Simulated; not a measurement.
# Zn: a two-dimensional strain map, part 3 of 3

The task, for Zn: strain the cell in the xy plane and along z independently.

DFT PBEsol, scalar-relativistic, plane waves, PAW. The steps go on from the part before.

## 22. p = 0.040, q = 0.080

input.yaml

```yaml
crystal:
  lattice:
    - [2.7713899753, 0.0, 0.0]
    - [-1.3856949877, 2.4000941224, 0.0]
    - [0.0, 0.0, 5.342436]
  atoms:
    - { symbol: Zn, position: [0.3333333333, 0.6666666667, 0.25] }
    - { symbol: Zn, position: [0.6666666667, 0.3333333333, 0.75] }
basis:
  ecutwfc: 420
kpoints:
  mp_grid: { grid: [24, 24, 10] }
hamiltonian:
  xc: pbesol
scf:
  occupations: { method: gaussian, width: 0.15 }
output:
  forces: true
  stress: true
  eigenvalues: true
  write_density: true
  write_potential: true
  elf: true
  volumetric_format: npy
```

Command:

```
dft run input.yaml --threads 1 --pin off --max-ram 2560MiB --backend cpu --events-out ev --progress --plain --runs-dir out
```

The program printed (excerpt; [...] marks lines left out):

```text
Warning: RAYON_NUM_THREADS=1 ignored (pool sized by the plan → 1); use --threads N
[...]
Pseudopotentials: kind: paw
Pseudopotential: Zn, paw, valence charge 12, recommended cutoff 420 eV (normal), Zn.paw
Functional definition: PBEsol
[...]
Crystal: 2 atoms, lattice volume = 35.536 Å³
Basis set: ecut = 420 eV, 677 PW (Γ), exchange–correlation on 40×40×72 points (8 copies of the dense FFT grid, shifted against one another)
[...]
  atom   2  Zn    -0.00000000    -0.00000000    -0.00000000
[...]
--- Stress (GPa, compression-positive) ---
      -12.557454       0.000000       0.000000
        0.000000     -12.557454       0.000000
        0.000000       0.000000      -8.305192
  P = ⅓ Tr σ = -11.1400 GPa (-111.400 kbar)
--- Band table (eV; the first three rows and the last of 366) ---
  k-point 0: bands = ["-0.5601", "0.6863", "1.2020", "1.4011", "1.4011", "1.4312", "1.4312", "1.7195", "1.7195", "1.8484", "1.8484", "5.2081", "5.6555", "19.8223", "23.3697", "24.8024"]
[...]
```

It took 15 s on 1 thread of Arm Neoverse V1, shared host; peak memory 0.42 GiB.

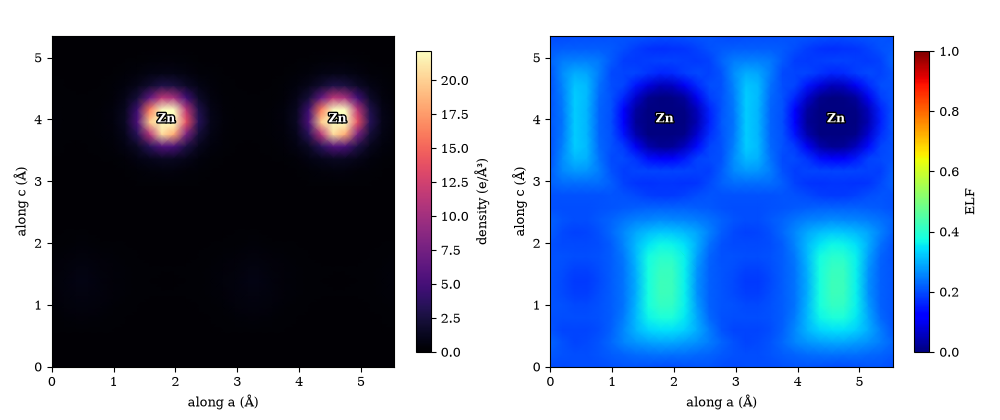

Density (left) and ELF (right) in a lattice plane of the grid's cell (edges 2.77 and 5.34 Å, at 0.333 of the third edge), which holds Zn. Only atoms in the plane are labelled; the density scale stops at 22.14 e/Å³. Both are smooth fields of the valence electrons: close to the nuclei they are not physical.

## 23. p = 0.080, q = -0.040

input.yaml, as its differences from that of step 22:

```diff
@@ -2,5 +2,5 @@
   lattice:
-    - [2.7713899753, 0.0, 0.0]
-    - [-1.3856949877, 2.4000941224, 0.0]
-    - [0.0, 0.0, 5.342436]
+    - [2.8779818974, 0.0, 0.0]
+    - [-1.4389909487, 2.4924054348, 0.0]
+    - [0.0, 0.0, 4.748832]
   atoms:
@@ -20,5 +20 @@
   eigenvalues: true
-  write_density: true
-  write_potential: true
-  elf: true
-  volumetric_format: npy
```

Command:

```
dft run input.yaml --threads 1 --pin off --max-ram 2560MiB --backend cpu --events-out ev --progress --plain --runs-dir out
```

The program printed (excerpt; [...] marks lines left out):

```text
[...]
SCF converged after 6 iterations
Free energy (F): -6561.543050 eV
[...]
E sigma→0 (E₀):  -6561.539368 eV
Entropy (-TS):   -0.007364 eV (-3.682 meV/atom)
Fermi energy:    9.284741 eV
[...]
--- Forces (eV/Å), atoms counted from 1 ---
  atom   1  Zn    -0.00000000     0.00000000     0.00000000
  atom   2  Zn     0.00000000    -0.00000000    -0.00000000
[...]
--- Stress (GPa, compression-positive) ---
      -11.147864      -0.000000       0.000000
       -0.000000     -11.147864       0.000000
        0.000000       0.000000      -9.464453
  P = ⅓ Tr σ = -10.5867 GPa (-105.867 kbar)
--- Band table (eV; the first three rows and the last of 366) ---
  k-point 0: bands = ["-0.2640", "1.3362", "1.8931", "1.9435", "1.9435", "2.0094", "2.0094", "2.1239", "2.1239", "2.4104", "2.4104", "6.7187", "7.5384", "23.0482", "23.0482", "24.9378"]
[...]
```

Run time: 10 s. Hardware: 1 thread of Arm Neoverse V1, shared host; peak memory 0.42 GiB.

## 24. p = 0.080, q = 0.040

input.yaml, as its differences from that of step 23:

```diff
@@ -4,3 +4,3 @@
     - [-1.4389909487, 2.4924054348, 0.0]
-    - [0.0, 0.0, 4.748832]
+    - [0.0, 0.0, 5.144568]
   atoms:
```

Command:

```
dft run input.yaml --threads 1 --pin off --max-ram 2560MiB --backend cpu --events-out ev --progress --plain --runs-dir out
```

The program printed (excerpt; [...] marks lines left out):

```text
[...]
SCF converged after 7 iterations
Free energy (F): -6561.367612 eV
[...]
E sigma→0 (E₀):  -6561.363380 eV
Entropy (-TS):   -0.008463 eV (-4.232 meV/atom)
Fermi energy:    8.230334 eV
[...]
--- Forces (eV/Å), atoms counted from 1 ---
  atom   1  Zn    -0.00000000    -0.00000000     0.00000000
  atom   2  Zn    -0.00000000     0.00000000     0.00000000
[...]
--- Stress (GPa, compression-positive) ---
      -12.860443      -0.000000       0.000000
       -0.000000     -12.860443       0.000000
        0.000000       0.000000      -9.926484
  P = ⅓ Tr σ = -11.8825 GPa (-118.825 kbar)
--- Band table (eV; the first three rows and the last of 366) ---
  k-point 0: bands = ["-0.7374", "0.4849", "0.9202", "1.0476", "1.0476", "1.0874", "1.0874", "1.2736", "1.2736", "1.4480", "1.4480", "5.5120", "5.6285", "21.2245", "22.5505", "22.5505"]
[...]
```

Wall time 12 s (1 thread of Arm Neoverse V1, shared host); peak memory 0.44 GiB.

## 25. p = -0.040, q = -0.040

input.yaml, as its differences from that of step 24:

```diff
@@ -2,5 +2,5 @@
   lattice:
-    - [2.8779818974, 0.0, 0.0]
-    - [-1.4389909487, 2.4924054348, 0.0]
-    - [0.0, 0.0, 5.144568]
+    - [2.5582061311, 0.0, 0.0]
+    - [-1.2791030655, 2.2154714976, 0.0]
+    - [0.0, 0.0, 4.748832]
   atoms:
```

Command:

```
dft run input.yaml --threads 1 --pin off --max-ram 2560MiB --backend cpu --events-out ev --progress --plain --runs-dir out
```

The program printed (excerpt; [...] marks lines left out):

```text
[...]
SCF converged after 6 iterations
Free energy (F): -6561.788699 eV
[...]
E sigma→0 (E₀):  -6561.786995 eV
Entropy (-TS):   -0.003408 eV (-1.704 meV/atom)
Fermi energy:    12.825747 eV
[...]
--- Forces (eV/Å), atoms counted from 1 ---
  atom   1  Zn     0.00000000    -0.00000000     0.00000000
  atom   2  Zn     0.00000000     0.00000000    -0.00000000
[...]
--- Stress (GPa, compression-positive) ---
        6.054097       0.000000       0.000000
       -0.000000       6.054097       0.000000
        0.000000       0.000000       4.797871
  P = ⅓ Tr σ = 5.6354 GPa (56.354 kbar)
--- Band table (eV; the first three rows and the last of 366) ---
  k-point 0: bands = ["1.3812", "3.6346", "4.5547", "4.8442", "4.8442", "4.9089", "4.9089", "5.3254", "5.3254", "5.5882", "5.5882", "8.5199", "9.9081", "27.4319", "31.1562", "31.7768"]
[...]
```

Wall time 8.3 s (1 thread of Arm Neoverse V1, shared host); peak memory 0.4 GiB.

## 26. At p = -0.040, q = 0.040

input.yaml, as its differences from that of step 25:

```diff
@@ -4,3 +4,3 @@
     - [-1.2791030655, 2.2154714976, 0.0]
-    - [0.0, 0.0, 4.748832]
+    - [0.0, 0.0, 5.144568]
   atoms:
```

Command:

```
dft run input.yaml --threads 1 --pin off --max-ram 2560MiB --backend cpu --events-out ev --progress --plain --runs-dir out
```

The program printed (excerpt; [...] marks lines left out):

```text
[...]
SCF converged after 6 iterations
Free energy (F): -6561.792763 eV
[...]
E sigma→0 (E₀):  -6561.790412 eV
Entropy (-TS):   -0.004702 eV (-2.351 meV/atom)
Fermi energy:    11.364921 eV
[...]
--- Forces (eV/Å), atoms counted from 1 ---
  atom   1  Zn     0.00000000    -0.00000000     0.00000000
  atom   2  Zn    -0.00000000     0.00000000     0.00000000
[...]
--- Stress (GPa, compression-positive) ---
        1.880535       0.000000       0.000000
        0.000000       1.880535       0.000000
        0.000000       0.000000      -3.197230
  P = ⅓ Tr σ = 0.1879 GPa (1.879 kbar)
--- Band table (eV; the first three rows and the last of 366) ---
  k-point 0: bands = ["0.7170", "2.5051", "3.3655", "3.7074", "3.7074", "3.7438", "3.7438", "4.2362", "4.2362", "4.3856", "4.3856", "7.3109", "7.6367", "22.7998", "26.8356", "31.1213"]
[...]
```

Run time: 9.1 s. Hardware: 1 thread of Arm Neoverse V1, shared host; peak memory 0.41 GiB.

## 27. p = 0.040, q = -0.040

input.yaml, as its differences from that of step 26:

```diff
@@ -2,5 +2,5 @@
   lattice:
-    - [2.5582061311, 0.0, 0.0]
-    - [-1.2791030655, 2.2154714976, 0.0]
-    - [0.0, 0.0, 5.144568]
+    - [2.7713899753, 0.0, 0.0]
+    - [-1.3856949877, 2.4000941224, 0.0]
+    - [0.0, 0.0, 4.748832]
   atoms:
```

Command:

```
dft run input.yaml --threads 1 --pin off --max-ram 2560MiB --backend cpu --events-out ev --progress --plain --runs-dir out
```

The program printed (excerpt; [...] marks lines left out):

```text
Warning: RAYON_NUM_THREADS=1 ignored (pool sized by the plan → 1); use --threads N
[...]
[... 3 set-up lines as earlier in the session ...]
[...]
Crystal: 2 atoms, lattice volume = 31.587 Å³
Basis set: ecut = 420 eV, 603 PW (Γ), exchange–correlation on 40×40×64 points (8 copies of the dense FFT grid, shifted against one another)
[...]
  atom   2  Zn    -0.00000000     0.00000000     0.00000000
[...]
--- Stress (GPa, compression-positive) ---
       -8.775402       0.000000      -0.000000
        0.000000      -8.775402      -0.000000
       -0.000000      -0.000000      -6.702897
  P = ⅓ Tr σ = -8.0846 GPa (-80.846 kbar)
--- Band table (eV; the first three rows and the last of 366) ---
  k-point 0: bands = ["0.2138", "2.0543", "2.7026", "2.8152", "2.8152", "2.8818", "2.8818", "3.0715", "3.0715", "3.3536", "3.3536", "7.2416", "8.2074", "25.5982", "25.5982", "26.2317"]
[...]
```

It took 9.8 s on 1 thread of Arm Neoverse V1, shared host; peak memory 0.42 GiB.

## 28. At p = 0.040, q = 0.040

input.yaml, as its differences from that of step 27:

```diff
@@ -4,3 +4,3 @@
     - [-1.3856949877, 2.4000941224, 0.0]
-    - [0.0, 0.0, 4.748832]
+    - [0.0, 0.0, 5.144568]
   atoms:
```

Command:

```
dft run input.yaml --threads 1 --pin off --max-ram 2560MiB --backend cpu --events-out ev --progress --plain --runs-dir out
```

The program printed (excerpt; [...] marks lines left out):

```text
[...]
SCF converged after 6 iterations
Free energy (F): -6561.578194 eV
[...]
E sigma→0 (E₀):  -6561.575346 eV
Entropy (-TS):   -0.005696 eV (-2.848 meV/atom)
Fermi energy:    9.200921 eV
[...]
--- Forces (eV/Å), atoms counted from 1 ---
  atom   1  Zn    -0.00000000    -0.00000000     0.00000000
  atom   2  Zn     0.00000000     0.00000000     0.00000000
[...]
--- Stress (GPa, compression-positive) ---
      -11.957957       0.000000       0.000000
        0.000000     -11.957957       0.000000
        0.000000       0.000000      -7.581145
  P = ⅓ Tr σ = -10.4990 GPa (-104.990 kbar)
--- Band table (eV; the first three rows and the last of 366) ---
  k-point 0: bands = ["-0.3151", "1.1217", "1.6608", "1.8454", "1.8454", "1.8847", "1.8847", "2.1482", "2.1482", "2.3164", "2.3164", "6.1055", "6.1162", "21.7128", "25.0523", "25.0524"]
[...]
```

Wall time 11 s (1 thread of Arm Neoverse V1, shared host); peak memory 0.43 GiB.

## 29. All points together

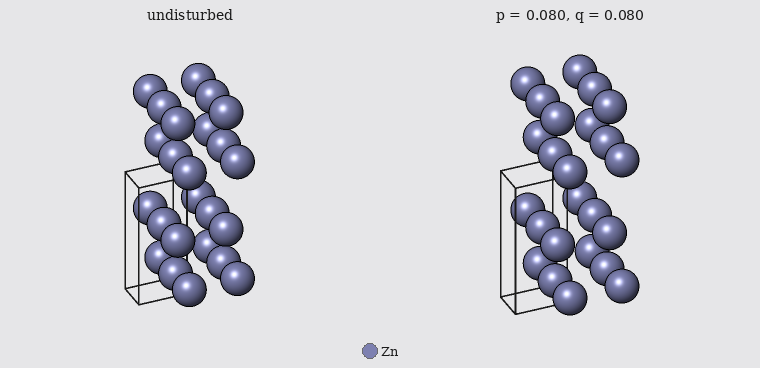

The undisturbed cell and the costliest point of the scan, at one scale, with neighbouring cells.

Energy above the undisturbed cell in meV/atom; points alike by symmetry are filled in, and a dash was not computed:

```csv
p \ q,-0.080,-0.040,0.000,0.040,0.080
-0.080,143.4,94.3,68.9,58.0,55.5
-0.040,16.7,-6.3,-14.3,-8.3,5.0
0.000,-14.2,-10.3,0.0,17.2,41.8
0.040,14.6,38.2,68.1,99.0,131.6
0.080,75.5,116.6,159.7,204.3,246.9
```

Pressure in GPa:

```csv
p \ q,-0.080,-0.040,0.000,0.040,0.080
-0.080,26.5,20.4,15.8,12.3,9.7
-0.040,10.0,5.6,2.5,0.2,-1.5
0.000,-0.2,-3.2,-5.4,-6.9,-7.9
0.040,-6.0,-8.1,-9.5,-10.5,-11.1
0.080,-9.3,-10.6,-11.4,-11.9,-12.2
```

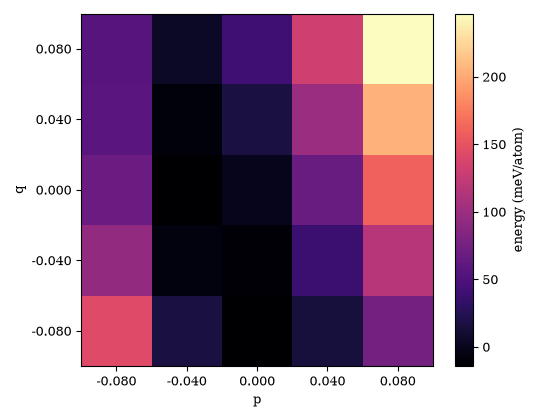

The energy map; blank cells were not computed.

## 30. Summary of results

What follows sums up all 3 parts.

| quantity | value |
| --- | --- |
| highest point | 246.9 meV/atom at (p, q) = (0.080, 0.080) |
| lowest point away from the origin | -14.3 meV/atom at (-0.040, 0.000) |

Of the points run, the lowest is (-0.040, 0.000), 14.3 meV/atom below the undisturbed cell, which was taken as given and not relaxed at this level. At |p| = |q| = 0.080, points where p and q have the same sign cost 195.1 meV/atom on average, those of opposite sign 65.5: stretching in the plane is cheaper with a contraction along z.
